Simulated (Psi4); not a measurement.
# A workflow on SF2 (sulfur difluoride)

Wanted: a structure relaxation (singlet SF2, B3LYP/def2-SVPD), then the energy (doublet [SF2]+, UB3LYP/def2-SVPD), then a structure relaxation (doublet [SF2]+, UB3LYP/def2-SVPD), then the energy (doublet [SF2]−, UB3LYP/def2-SVPD), then a geometry optimisation (doublet [SF2]−, UB3LYP/def2-SVPD) of F2S. 

The results are computed with Psi4 1.11.

**Experimental background.**

NIST CCCBDB quotes, for the gas: dipole moment 1.05 D.

The results are compared with them further down.

**1. Starting point**

The species is SF2 (3 atoms), meant as a singlet with charge 0. SMILES: `FSF`. The shape is that of a PBE0-D4/def2-TZVP optimisation. The run starts from this shape.

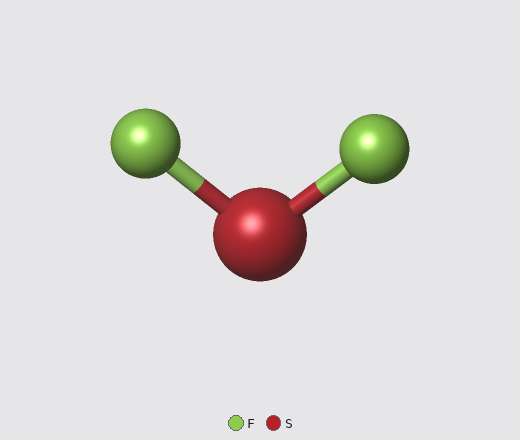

Viewed from a chosen angle; fluorine green, sulfur red.

**2. A structure relaxation at B3LYP/def2-SVPD (density fitting) (run 1)**

The input, calc.py:

```python
import psi4

psi4.set_memory('1600 MB')
psi4.set_num_threads(1)
psi4.set_output_file('run.log', False)

m = psi4.geometry("""
F
S 1 1.590365
F 2 1.59036 1 98.62365
units angstrom
symmetry c1
""")

options = {'reference': 'rks'}
psi4.set_options(options)

e_tot, wfn = psi4.optimize("b3lyp/def2-SVPD", return_wfn=True)
print(f'b3lyp/def2-SVPD energy: {e_tot:.10f} Eh')
print(m.to_string(dtype='xyz', units='Angstrom'))
```

Command:

```console
python calc.py
```

run.log:

```text
-----------------------------------------

    			 OPTKING 3.0: for geometry optimizations

    			        with contributions from

    			-----------------------------------------

		 -- Optimization Parameters --
	GEOM_MAXITER                   =              50
	ALG_GEOM_MAXITER               =              50
	PRINT                          =               1
	OPT_TYPE                       =             MIN
	STEP_TYPE                      =             RFO
	PROGRAM                        =            PSI4
	STEEPEST_DESCENT_TYPE          =         OVERLAP
	CONJUGATE_GRADIENT_TYPE        =        FLETCHER
	OPT_COORDINATES                =        INTERNAL
	RFO_FOLLOW_ROOT                =           False
	RFO_ROOT                       =               0
	ACCEPT_SYMMETRY_BREAKING       =           False
	DYNAMIC_LVL                    =               0
	DYNAMIC_LVL_MAX                =               0
	IRC_STEP_SIZE                  =             0.2
	IRC_DIRECTION                  =         FORWARD
	IRC_POINTS                     =              20
	IRC_MODE                       =          NORMAL
	IRC_CONVERGENCE                =            -0.7
	INTRAFRAG_STEP_LIMIT           =             0.5
	INTRAFRAG_STEP_LIMIT_MIN       =           0.001
	INTRAFRAG_STEP_LIMIT_MAX       =             1.0
	INTERFRAG_STEP_LIMIT           =             0.5
	INTERFRAG_STEP_LIMIT_MIN       =           0.001
	INTERFRAG_STEP_LIMIT_MAX       =             1.0
	ENSURE_BT_CONVERGENCE          =           False
	SIMPLE_STEP_SCALING            =           False
	CONSECUTIVE_BACKSTEPS          =               0
	RFO_NORMALIZATION_MAX          =             100
	RSRFO_ALPHA_MAX                =     100000000.0
	PRINT_TRAJECTORY_XYZ_FILE      =           False
	WRITE_TRAJECTORY               =           False
	FROZEN_DISTANCE                =
	FROZEN_BEND                    =
gradient() will perform analytic gradient computation.

   => Loading Basis Set <=

    Name: DEF2-SVPD
    Role: ORBITAL
    Keyword: BASIS

         ---------------------------------------------------------
                                   SCF
                              RKS Reference
                        1 Threads,   1525 MiB Core
         ---------------------------------------------------------

  ==> Geometry <==

    Molecular point group: c1
    Full point group: Cs

    Geometry (in Angstrom), charge = 0, multiplicity = 1:

       Center              X                  Y                   Z               Mass
    ------------   -----------------  -----------------  -----------------  -----------------
         F           -0.426942891682     1.223288099366     0.000000000000    18.998403162730
         S           -0.426942891682    -0.367076900634     0.000000000000    31.972071174400
         F            1.145437409527    -0.605540981725     0.000000000000    18.998403162730

  Running in c1 symmetry.

  Rotational constants: A =      0.90318  B =      0.30508  C =      0.22805 [cm^-1]
  Rotational constants: A =  27076.60248  B =   9146.00340  C =   6836.68920 [MHz]
  Nuclear repulsion =  113.601138216877061

  Charge       = 0
  Multiplicity = 1
  Electrons    = 34
  Nalpha       = 17
  Nbeta        = 17

  ==> Algorithm <==

  SCF Algorithm Type is DF.
  DIIS enabled.
  MOM disabled.
  Fractional occupation disabled.
  Guess Type is SAD.
  Energy threshold   = 1.00e-08
  Density threshold  = 1.00e-08
  Integral threshold = 1.00e-12

  ==> Primary Basis <==

  Basis Set: DEF2-SVPD
    Blend: DEF2-SVPD
    Number of shells: 29
    Number of basis functions: 73
    Number of Cartesian functions: 79
    Spherical Harmonics?: true
    Max angular momentum: 2

  ==> DFT Potential <==

   => LibXC <=

    Version 7.1.2

   => Composite Functional: B3LYP <=

    B3LYP Hyb-GGA Exchange-Correlation Functional

    Deriv               =              1
    GGA                 =           TRUE
    Meta                =          FALSE

    Exchange Hybrid     =           TRUE
    MP2 Hybrid          =          FALSE

   => Exchange Functionals <=

    0.0800   Slater exchange
    0.7200         Becke 88

   => Exact (HF) Exchange <=

    0.2000               HF

   => Correlation Functionals <=

    0.1900   Vosko, Wilk & Nusair (VWN5_RPA)
    0.8100   Lee, Yang & Parr

   => LibXC Density Thresholds  <==

    XC_HYB_GGA_XC_B3LYP:  1.00E-15

   => Molecular Quadrature <=

    Radial Scheme          =       TREUTLER
    Pruning Scheme         =           NONE
    Nuclear Scheme         =       TREUTLER

    Blocking Scheme        =         OCTREE
    BS radius alpha        =              1
    Pruning alpha          =              1
    Radial Points          =             75
    Spherical Points       =            302
    Total Points           =          66413
    Total Blocks           =            559
    Max Points             =            256
    Max Functions          =             72
    Weights Tolerance      =       1.00E-15

   => Loading Basis Set <=

    Name: (DEF2-SVPD AUX)
    Role: JKFIT
    Keyword: DF_BASIS_SCF
 [ 0.02983837  0.02565106 -0.00000000]
 [-0.03014114  0.00484895  0.00000000]]
	   0.531269   0.000000   0.000000
	   0.000000   0.531279   0.000000
	   0.000000   0.000000   0.250000

	         Geometry (au)                                       Gradient (au)
  -0.8068051365   2.3116794803   0.0000000000		   0.0002746877  -0.0305241358  -0.0000000000
  -0.8068051365  -0.6936748092   0.0000000000		   0.0298383721   0.0256510575  -0.0000000000
   2.1645629979  -1.1443066132   0.0000000000		  -0.0301411403   0.0048489522   0.0000000000

[... 21 lines left out ...]
	                                 ==> Convergence Check <==
[... 6 lines left out ...]
	   Step    Total Energy     Delta E     Max Force     RMS Force      Max Disp      RMS Disp   ~
[... 17 lines left out ...]
	Current energy:      -597.5690873951
[... 27 lines left out ...]
	Measures of convergence in internal coordinates in au.
[... 6 lines left out ...]
	  Convergence Criteria     1.00e-06 *    3.00e-04 *             o    1.20e-03 *             o
[... 38 lines left out ...]
INFO     [psi4.optking.displace:415] 	Successfully converged to displaced geometry.
[... 36 lines left out ...]
	                                 ==> Convergence Check <==
[... 6 lines left out ...]
	   Step    Total Energy     Delta E     Max Force     RMS Force      Max Disp      RMS Disp
[... 6 lines left out ...]
INFO     [psi4.optking.stepAlgorithms:296] 	Convergence check returned False
[... 39 lines left out ...]
	                                 ==> Convergence Check <==
[... 6 lines left out ...]
	   Step    Total Energy     Delta E     Max Force     RMS Force      Max Disp      RMS Disp
[... 6 lines left out ...]
	                      ===> Final Convergence Report <===
[... 20 lines left out ...]
	 Step         Total Energy             Delta E       MAX Force       RMS Force        MAX Disp        RMS Disp   ~
[... 152 lines left out ...]
	                                 ==> Convergence Check <==
[... 6 lines left out ...]
	   Step    Total Energy     Delta E     Max Force     RMS Force      Max Disp      RMS Disp
[... 133 lines left out ...]
    Weights Tolerance      =       1.00E-15
[... 64 lines left out ...]
   @DF-RKS iter   0:  -597.55997064121880   -5.97560e+02   7.53318e-04
[... 1 line left out ...]
   @DF-RKS iter   2:  -597.56933569074624   -1.31161e-05   7.71694e-05 DIIS
[... 1 line left out ...]
   @DF-RKS iter   4:  -597.56934852159509   -1.22419e-06   2.20214e-06 DIIS
[... 1 line left out ...]
   @DF-RKS iter   6:  -597.56934853218354   -2.68983e-10   6.66284e-07 DIIS
[... 1 line left out ...]
   @DF-RKS iter   8:  -597.56934853302369   -1.81899e-11   6.97756e-09 DIIS
[... 27 lines left out ...]
    Final Occupation by Irrep:
[... 9 lines left out ...]
    Nuclear Repulsion Energy =            110.5791976275852448
[... 1 line left out ...]
    Two-Electron Energy =                 376.3794345132004651
[... 1 line left out ...]
    Empirical Dispersion Energy =           0.0000000000000000
[... 1 line left out ...]
    Total Energy =                       -597.5693485330236854
[... 15 lines left out ...]
 Dipole Y            :          0.2620863           -0.6105017           -0.3484154
[... 107 lines left out ...]
    Weights Tolerance      =       1.00E-15
[... 41 lines left out ...]
	Measures of convergence in internal coordinates in au.
[... 6 lines left out ...]
	  Convergence Criteria     1.00e-06 *    3.00e-04 *             o    1.20e-03 *             o
[... 194 lines left out ...]
                           Total Energy        Delta E     RMS |[F,P]|
[... 2 lines left out ...]
   @DF-RKS iter   1:  -597.56935117002536   -1.09964e-03   1.26471e-05 DIIS
[... 1 line left out ...]
   @DF-RKS iter   3:  -597.56935147885383   -2.40626e-07   4.21278e-06 DIIS
[... 1 line left out ...]
   @DF-RKS iter   5:  -597.56935151548794   -1.31649e-10   6.25096e-08 DIIS
[... 1 line left out ...]
   @DF-RKS iter   7:  -597.56935151549771   -5.34328e-12   9.90672e-09 DIIS
[... 27 lines left out ...]
    Final Occupation by Irrep:
[... 5 lines left out ...]
  @DF-RKS Final Energy:  -597.56935151549771

   => Energetics <=

    Nuclear Repulsion Energy =            110.4705825862750999
    One-Electron Energy =               -1046.7826575934366247
    Two-Electron Energy =                 376.2732515812458587
    DFT Exchange-Correlation Energy =     -37.5305280895820275
    Empirical Dispersion Energy =           0.0000000000000000
    VV10 Nonlocal Energy =                  0.0000000000000000
    Total Energy =                       -597.5693515154977149

Computation Completed

Properties will be evaluated at   0.000000,   0.000000,   0.000000 [a0]

Properties computed using the SCF density matrix

 Multipole Moments:

 ------------------------------------------------------------------------------------
     Multipole            Electronic (a.u.)      Nuclear  (a.u.)        Total (a.u.)
 ------------------------------------------------------------------------------------

 L = 1.  Multiply by 2.5417464519 to convert [e a0] to [Debye]
 Dipole X            :          0.3022748           -0.7088913           -0.4066165
 Dipole Y            :          0.2604025           -0.6106943           -0.3502918
 Dipole Z            :         -0.0000000            0.0000000           -0.0000000
 Magnitude           :                                                    0.5366948

 ------------------------------------------------------------------------------------

	total time  =          2 seconds =       0.03 minutes

         ------------------------------------------------------------
                                   SCF GRAD
         ------------------------------------------------------------

  ==> Geometry <==

    Molecular point group: c1
    Full point group: Cs

    Geometry (in Angstrom), charge = 0, multiplicity = 1:

       Center              X                  Y                   Z               Mass
    ------------   -----------------  -----------------  -----------------  -----------------
         F           -0.439229516615     1.257259642719     0.000000000000    18.998403162730
         S           -0.439229516615    -0.378386564472     0.000000000000    31.972071174400
         F            1.178400974703    -0.620479695103     0.000000000000    18.998403162730

  Nuclear repulsion =  110.470582586275100

  ==> Basis Set <==

  Basis Set: DEF2-SVPD
    Blend: DEF2-SVPD
    Number of shells: 29
    Number of basis functions: 73
    Number of Cartesian functions: 79
    Spherical Harmonics?: true
    Max angular momentum: 2

  ==> DFJKGrad: Density-Fitted SCF Gradients <==

    Gradient:                    1
    J tasked:                  Yes
    K tasked:                  Yes
    wK tasked:                  No
    Integrals threads:           1
    Memory [MiB]:             1144
    Schwarz Cutoff:          1E-12
    Fitting Condition:       1E-10

   => Auxiliary Basis Set <=

  Basis Set: (DEF2-SVPD AUX)
    Blend: DEF2-UNIVERSAL-JKFIT
    Number of shells: 88
    Number of basis functions: 282
    Number of Cartesian functions: 341
    Spherical Harmonics?: true
    Max angular momentum: 4

  ==> DFT Potential <==

   => LibXC <=

    Version 7.1.2

   => Composite Functional: B3LYP <=

    B3LYP Hyb-GGA Exchange-Correlation Functional

    Deriv               =              1
    GGA                 =           TRUE
    Meta                =          FALSE

    Exchange Hybrid     =           TRUE
    MP2 Hybrid          =          FALSE

   => Exchange Functionals <=

    0.0800   Slater exchange
    0.7200         Becke 88

   => Exact (HF) Exchange <=

    0.2000               HF

   => Correlation Functionals <=

    0.1900   Vosko, Wilk & Nusair (VWN5_RPA)
    0.8100   Lee, Yang & Parr

   => LibXC Density Thresholds  <==

    XC_HYB_GGA_XC_B3LYP:  1.00E-15

   => Molecular Quadrature <=

    Radial Scheme          =       TREUTLER
    Pruning Scheme         =           NONE
    Nuclear Scheme         =       TREUTLER

    Blocking Scheme        =         OCTREE
    BS radius alpha        =              1
    Pruning alpha          =              1
    Radial Points          =             75
    Spherical Points       =            302
    Total Points           =          66427
    Total Blocks           =            564
    Max Points             =            255
    Max Functions          =             72
    Weights Tolerance      =       1.00E-15

  -Total Gradient:
     Atom            X                  Y                   Z
    ------   -----------------  -----------------  -----------------
       1       -0.000043015347    -0.000161610589     0.000000000000
       2        0.000074241793     0.000063799344    -0.000000000000
       3       -0.000166357557    -0.000018600436     0.000000000000

	total time  =          0 seconds =       0.00 minutes

    			-----------------------------------------

    			 OPTKING 3.0: for geometry optimizations

    			        with contributions from

    			-----------------------------------------

	                            ===> Fragment 1 <==

	 Z (Atomic Numbers)          Masses                          Geom
	       9.000000            18.998403         -0.83002349  2.37587639  0.00000000
	      16.000000            31.972071         -0.83002349 -0.71504698  0.00000000
	       9.000000            18.998403          2.22685511 -1.17253669  0.00000000

	 - Coordinate -           - BOHR/RAD -       - ANG/DEG -
	 R(1,2)           =         3.090923           1.635646
	 R(2,3)           =         3.090923           1.635646
	 B(1,2,3)         =         1.719353          98.511663

	        --- Internal Coordinate Step in ANG or DEG, aJ/ANG or AJ/DEG ---
	-------------------------------------------------------------------------------
	           Coordinate      Previous         Force          Change          New
	           ----------      --------        ------          ------        ------
	               R(1,2)       1.63565        0.00101        0.00018       1.63583
	               R(2,3)       1.63565        0.00101        0.00018       1.63583
	             B(1,2,3)      98.51166        0.00000        0.00019      98.51185
	-------------------------------------------------------------------------------

	                                 ==> Convergence Check <==

	Measures of convergence in internal coordinates in au.

	Criteria marked as inactive (o), active & met (*), and active & unmet ( ).

	----------------------------------------------------------------------------------------------
	   Step    Total Energy     Delta E     Max Force     RMS Force      Max Disp      RMS Disp
	----------------------------------------------------------------------------------------------
	  Convergence Criteria     1.00e-06 *    3.00e-04 *             o    1.20e-03 *             o
	----------------------------------------------------------------------------------------------
	     4    -597.56935152   -2.98e-06      1.23e-04 *    1.00e-04 o    3.46e-04 *    2.82e-04 o  ~
	----------------------------------------------------------------------------------------------

Next Geometry in Ang
	Fragment 1 (Ang)

	    F  -0.4392915100   1.2573914960   0.0000000000
	    S  -0.4392888247  -0.3784375800   0.0000000000
	    F   1.1785222762  -0.6205605328   0.0000000000

    Final optimized geometry and variables:
    Molecular point group: c1
    Full point group: Cs

    Geometry (in Angstrom), charge = 0, multiplicity = 1:

    F
    S             1    1.635646
    F             2    1.635646      1   98.511663
```

Standard output:

```text
Optimizer: Optimization complete!
b3lyp/def2-SVPD energy: -597.5693515155 Eh
3
0 1 F2S
F                    -0.439229516615     1.257259642719     0.000000000000
S                    -0.439229516615    -0.378386564472     0.000000000000
F                     1.178400974703    -0.620479695103     0.000000000000
```

Run time: 15 s. Hardware: 1 thread of AMD EPYC 7R43 (Zen 3), shared host; peak memory 0.37 GiB.

Step by step:

| step | energy from the first frame kept (eV) | largest force (eV/Å) |
| --- | --- | --- |
| 0 | 0.0000 | 2.0234 |
| 1 | -0.0607 | 0.6539 |
| 2 | -0.0678 | 0.0626 |
| 3 | -0.0679 | 0.0086 |

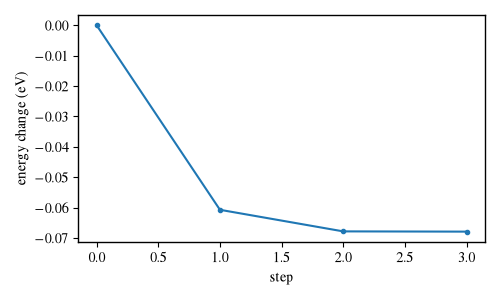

Energy along the run.

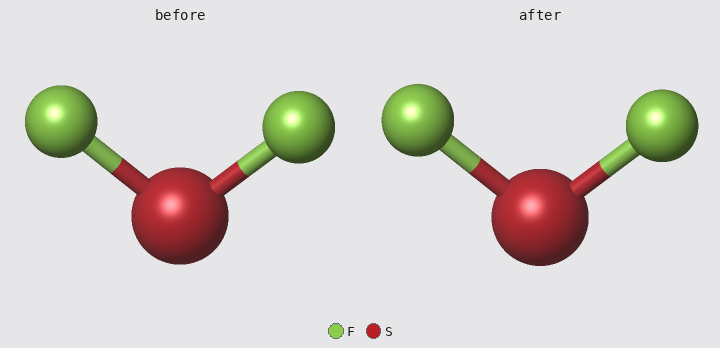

Before and after, at one scale.

After the run. Bond lengths: F1–S2 1.636 Å, S2–F3 1.636 Å. Angles: F1–S2–F3 98.5°.

**3. The doublet cation: the energy at UB3LYP/def2-SVPD (density fitting) (run 2)**

The input, f2s.xyz:

```xyz
3
F2S
F      0.455211     1.147137     0.377070
S     -0.616591     0.129032    -0.322959
F      0.171340    -1.277867    -0.048846
```

The input, job.py:

```python
import psi4

psi4.set_memory('1600 MB')
psi4.set_num_threads(1)
psi4.core.set_output_file('f2s.out', False)

with open('f2s.xyz') as f:
    atoms = ''.join(f.readlines()[2:])
m = psi4.geometry('1 2\n' + atoms + 'symmetry c1')

psi4.set_options(dict(reference='uks'))

e, wfn = psi4.energy("b3lyp/def2-SVPD", return_wfn=True)
print(f'b3lyp/def2-SVPD energy: {e:.10f} Eh')
```

Command:

```console
python job.py
```

f2s.out (excerpt; [...] marks lines left out):

```text
[...]
  Running in c1 symmetry.
[...]
  Nuclear repulsion =  110.470585988090392
[...]
  Multiplicity = 2
[...]
  Nalpha       = 17
  Nbeta        = 16
[...]
    Number of basis functions: 73
[...]
   @DF-UKS iter   1:  -597.08305940289847    2.57536e-01   6.42072e-03 ADIIS/DIIS
[...]
   @DF-UKS iter   8:  -597.17828935711759   -1.33527e-08   2.48189e-07 DIIS
[...]
   @S^2 Observed:                7.535387581E-01
[...]
  @DF-UKS Final Energy:  -597.17828935711759
   => Energetics <=
    Nuclear Repulsion Energy =            110.4705859880903915
    One-Electron Energy =               -1035.3638131557609086
    Two-Electron Energy =                 364.9166275752695014
    DFT Exchange-Correlation Energy =     -37.2016897647166616
    Empirical Dispersion Energy =           0.0000000000000000
    VV10 Nonlocal Energy =                  0.0000000000000000
    Total Energy =                       -597.1782893571177055
[...]
```

On the terminal:

```text
b3lyp/def2-SVPD energy: -597.1782893571 Eh
```

Wall time 5.7 s (1 thread of AMD EPYC 7R43 (Zen 3), shared host); peak memory 0.33 GiB.

[end of part 1 of 3]
